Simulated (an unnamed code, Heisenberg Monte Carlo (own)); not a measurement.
# GaFe3: a mean-field model with two kinds of site, by hand

Given the couplings of GaFe3, at what temperature do the two kinds of site order in mean field, and which carries the larger order?

Main program and level: unnamed code; LDA; plane-wave spin-polarised DFT, collinear, default PAW files, exchange couplings from one run's states.

### 1. The starting structure

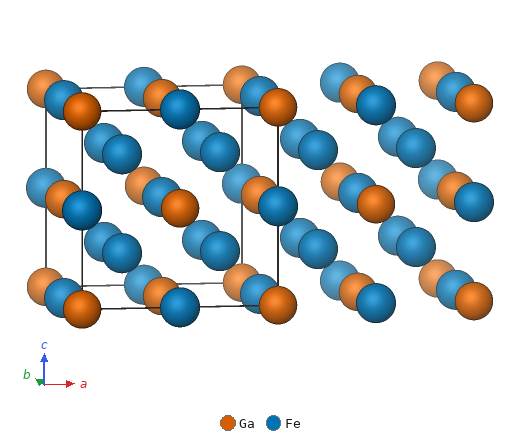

The cell as given, slightly off an axis (gallium orange, iron blue). 2×1×1 cells are drawn. This picture shows the conventional cell, with its axes. Some periodic images of atoms are drawn too.

### 2. Given

File input.yaml:

```yaml
crystal:
  lattice:
    - [0.0, 2.891594, 2.891594]
    - [2.891594, 0.0, 2.891594]
    - [2.891594, 2.891594, 0.0]
  atoms:
    - { symbol: Ga, position: [0.0, 0.0, 0.0] }
    - { symbol: Fe, position: [0.5, 0.5, 0.5], spin: 2.4 }
    - { symbol: Fe, position: [0.75, 0.75, 0.75], spin: 1.9 }
    - { symbol: Fe, position: [0.25, 0.25, 0.25], spin: 1.9 }
magnetization:
  spin_polarized: true
kpoints:
  mp_grid: { grid: [14, 14, 14] }
  band_path:
    path:
      - [0.0, 0.0, 0.0]
      - [0.5, 0.0, 0.5]
      - [0.625, 0.25, 0.625]
      - [0.375, 0.375, 0.75]
      - [0.0, 0.0, 0.0]
      - [0.5, 0.5, 0.5]
      - [0.5, 0.25, 0.75]
    npoints: 11
hamiltonian:
  xc: lda
scf:
  occupations: { method: fermi_dirac, width: 0.15 }
  lower_state_search: "off"
output:
  write_bands: true
  eigenstates:
    nscf_kmesh: { grid: [14, 14, 14] }
    top_band: c62
    exchange_couplings: { magnetic: [{ species: Fe }] }
checkpoint:
  read: ground.run
```

The run is started by

```bash
$ dft run input.yaml --threads 2 --pin off --max-ram 5120MiB --backend cpu --events-out ev --progress --plain --runs-dir out
```

Numbers of over 12 decimals in the logs are rounded to 6 here.

The log of the run:

```text
[...]
k-point 0 ↑: bands = [... 27 lower, 15.6233, 15.9436, 15.9436, 15.9436, 16.1484, 16.1484, 21.0707, 22.0013, ... 6 higher]
  k-point 1 ↑: bands = [... 27 lower, 15.6156, 15.8541, 15.8874, 15.8874, 16.1662, 16.1662, 20.6896, 21.7733, ... 6 higher]
  k-point 2 ↑: bands = [... 27 lower, 15.5869, 15.6274, 15.7680, 15.7680, 16.1818, 16.1818, 19.7873, 21.5227, ... 6 higher]
  k-point 103 ↓: bands = [... 27 lower, 16.4963, 17.0841, 17.6137, 17.7237, 17.8283, 17.8649, 18.3685, 18.4233, ... 6 higher]
[key lines of the parts left out:]
SCF converged after 2 iterations
Magnetization: 5.9890 μB (33.4945 up, 27.5055 down)
Free energy (F): -16967.197325 eV
Fermi energy:    16.698201 eV
```

The job ended after 49 min (2 threads of Arm Neoverse V1, shared host; peak memory 3.4 GiB).

This run about the ferromagnetic state, at constrained moments, gave the couplings below, with E = −Σ J_ij e_i·e_j over ordered pairs of unit vectors. The magnetic atoms fall into two kinds: Fe(A) (Fe2) and Fe(B) (Fe3 and Fe4). For one atom of each kind the table lists the shells whose term z × |J| reaches 2 % of the larger total from either end (a cut chosen so that the result stays within 4 % of the full sum); s is +1 for parallel and −1 for opposed moments in this state.

| from | to | distance (Å) | z | s | J (meV) | z s J (meV) |
| --- | --- | --- | --- | --- | --- | --- |
| Fe(A) | Fe(A) | 7.08 | 24 | +1 | -0.165 | -3.96 |
| Fe(A) | Fe(B) | 2.50 | 8 | +1 | 19.6 | 157 |
| Fe(A) | Fe(B) | 4.80 | 24 | +1 | 0.405 | 9.72 |
| Fe(A) | Fe(B) | 6.30 | 24 | +1 | 0.501 | 12.0 |
| Fe(A) | Fe(B) | 7.51 | 8 | +1 | -0.451 | -3.61 |
| Fe(B) | Fe(A) | 2.50 | 4 | +1 | 19.6 | 78.4 |
| Fe(B) | Fe(A) | 4.80 | 12 | +1 | 0.405 | 4.86 |
| Fe(B) | Fe(A) | 6.30 | 12 | +1 | 0.501 | 6.01 |
| Fe(B) | Fe(A) | 7.51 | 4 | +1 | -0.451 | -1.80 |
| Fe(B) | Fe(B) | 2.89 | 6 | +1 | 5.93 | 35.6 |
| Fe(B) | Fe(B) | 4.09 | 12 | +1 | -0.898 | -10.8 |
| Fe(B) | Fe(B) | 5.01 | 4 | +1 | -1.56 | -6.24 |
| Fe(B) | Fe(B) | 5.01 | 4 | +1 | -3.91 | -15.6 |
| Fe(B) | Fe(B) | 5.78 | 6 | +1 | -1.43 | -8.58 |
| Fe(B) | Fe(B) | 7.08 | 24 | +1 | -0.155 | -3.72 |

### 3. The molecular fields

Let m_A and m_B be the thermal means along each atom's own direction. Each pair counts twice, so an atom of kind a feels h_a = 2 Σ_b M_ab m_b, with M_ab the sum of z s J from a to the atoms of kind b. For classical unit spins m_a ≈ h_a/(3 k_BT) near the transition, so order sets in where k_BT = (2/3) λ, with λ the largest eigenvalue of M.

| M (meV) | to Fe(A) | to Fe(B) |
| --- | --- | --- |
| from Fe(A) | -3.96 | 174.9 |
| from Fe(B) | 87.47 | -9.376 |

λ = (M_AA + M_BB)/2 + √[((M_AA − M_BB)/2)² + M_AB M_BA] = -6.668 + √[(2.708)² + 15301] = 117 meV, so T = 2 × 117.1 / (3 × 0.08617) = 906 K. The program, with all shells, gives 915 K.

### 4. What came out

| Property | Result |
| --- | --- |
| largest eigenvalue of M | 117 meV |
| mean-field temperature by hand | 906 K |
| mean-field temperature of the program | 915 K |

In words: The 2 × 2 matrix gives a mean-field temperature of 906 K, 1.1 % from the program's value. The eigenvector has m_B/m_A = 0.69: just below the transition Fe(A) carries the larger order. With fluctuations the other estimates are 485 K by Tyablikov, 603 K by Monte Carlo (own code), smoothed heat-capacity peak and 676 K by its susceptibility peak.

**Limits.** On simple test lattices, Monte Carlo cells of this size put the heat-capacity peak about 5 % under the transition. This exercise is set only for crystals whose listed pairs give the program's mean-field value within 4 %, so that agreement is no test of the method. Temperatures are for classical spins of fixed length. Moments collapsed or turned in other starts, so a Heisenberg model is a rough guide here. The cell is a computed entry of a database, at its computed volume; whether it is the phase that this substance takes at low temperature was not checked, so the results belong to this structure alone. The program's own search for lower states was off in the run that this rests on.

[Logs and program files are shortened in this print: banners, set-up blocks, solver, clock and traceback lines can be left out without a mark of their own.]

[Logs are printed without paths, hosts, clocks, repeated set-up lines and the standing remarks that a program may print on its own settings, such as how far it seeks lower states.]

[Hosts, paths, dates, database ids (printed as entryN), source tags and the programs' standing remarks are cut or masked in the printed files.]

[Where a cell is said to come from a database of computed structures, the database is the Materials Project.]
